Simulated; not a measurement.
# Sn2Ir (Fm-3m): vibrational entropy S against temperature, fitted and tested on a withheld row

System: Sn2Ir (Fm-3m), 2 Sn and 1 Ir in the cell. Cell as run: a = 4.487, b = 4.487, c = 4.487 Å, angles 60.0, 60.0, 60.0°, 3 atoms. From the study “Sn2Ir (Fm-3m): from the cell to its phonons”.

Method: DFT PBEsol, scalar-relativistic, plane waves, PAW; PAW set soft_1. Settings shared by all rows: cutoff 420 eV, 12×12×12 k-mesh, 4×4×4 q-mesh, Methfessel-Paxton occupations, smearing width 0.2 eV, PAW set soft 1. The phonon runs are without spin polarisation, although the cell has an odd electron count. Spin-orbit coupling is left out, which can matter for the heavy elements here. These are harmonic frequencies at zero temperature: anharmonic shifts, linewidths and thermal expansion are left out.

Harmonic thermodynamic functions per atom, from the density of states. Interpolated from a 4×4×4 q mesh.

The table, with one value held back:

| temperature (K) | vibrational entropy S (J/mol-atom/K) |
| --- | --- |
| 0 | 0.00 |
| 50 | 5.49 |
| 100 | 16.02 |
| 200 | 31.00 |
| 300 | 40.64 |
| 400 | 47.65 |
| 500 | 53.14 |
| 600 | ? |
| 700 | 61.46 |
| 800 | 64.77 |
| 900 | 67.70 |
| 1000 | 70.32 |

Q: What vibrational entropy S should the row at temperature = 600 K hold? Fit a suitable law to the other rows.

**Law.** At high temperature the harmonic entropy is S = 3R [ln(T/θ₀) + 1] + b/T², with kθ₀ the geometric mean of ħω, so S − 3R ln T is a straight line in 1/T² (3R = 24.943 J/(mol K), T in K). Only rows from 300 K up are used. In symbols, S − 3R ln T = c0 + c1 (10⁴/T²), with vibrational entropy S in J/mol-atom/K.

**Fit.** Least squares on 7 rows: the means are 0.0388556 for 10⁴/T² and -101.882 for S − 3R ln T; the sums about the means are Sxx = 0.00819644 and Sxy = 0.0286238. So c1 = Sxy/Sxx = 3.4922 and c0 = -101.882 − c1 × 0.0388556 = -102.018.

| temperature (K) | 10⁴/T² | S − 3R ln T | computed | fit | computed − fit |
| --- | --- | --- | --- | --- | --- |
| 300 | 0.11111 | -101.6317 | 40.64 | 40.642 | -0.002 |
| 400 | 0.0625 | -101.7975 | 47.65 | 47.648 | 0.002 |
| 500 | 0.04 | -101.8735 | 53.14 | 53.135 | 0.005 |
| 700 | 0.020408 | -101.9462 | 61.46 | 61.459 | 0.001 |
| 800 | 0.015625 | -101.9669 | 64.77 | 64.774 | -0.004 |
| 900 | 0.012346 | -101.9749 | 67.70 | 67.700 | 0.000 |
| 1000 | 0.01 | -101.9829 | 70.32 | 70.320 | 0.000 |

The intercept is 3R (1 − ln θ₀), so θ₀ = exp(1 − c0/3R) = 162 K, or 113 cm⁻¹.

**Prediction.** At temperature = 600 K, 10⁴/T² = 0.027778, the fit gives S − 3R ln T = -101.9210, so the law predicts 57.640 J/mol-atom/K. The computed value is 57.64 J/mol-atom/K, within one unit of its last digit of the prediction. The row lies between fitted rows, so this is an interpolation.

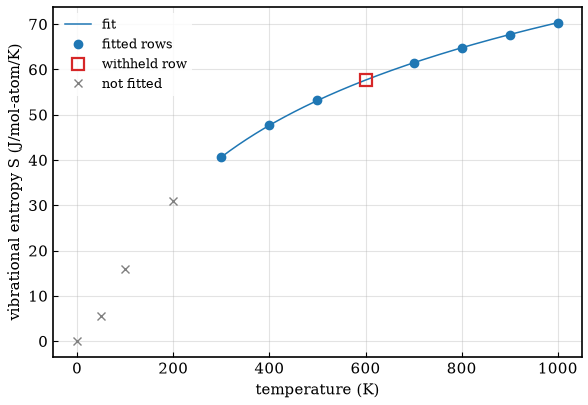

The rows, the fitted law and the withheld row.

The run (DFPT phonons, PBEsol, Sn2Ir, 3 atoms, k-mesh 12×12×12, cutoff 420 eV, q-mesh 4×4×4) took 7.3 min on 4 threads of Intel Xeon Platinum 8581C at 2.10GHz (Emerald Rapids), shared host.

[Hosts, paths, dates, database ids (printed as entryN), source tags and the programs' standing remarks are cut or masked in the printed files.]
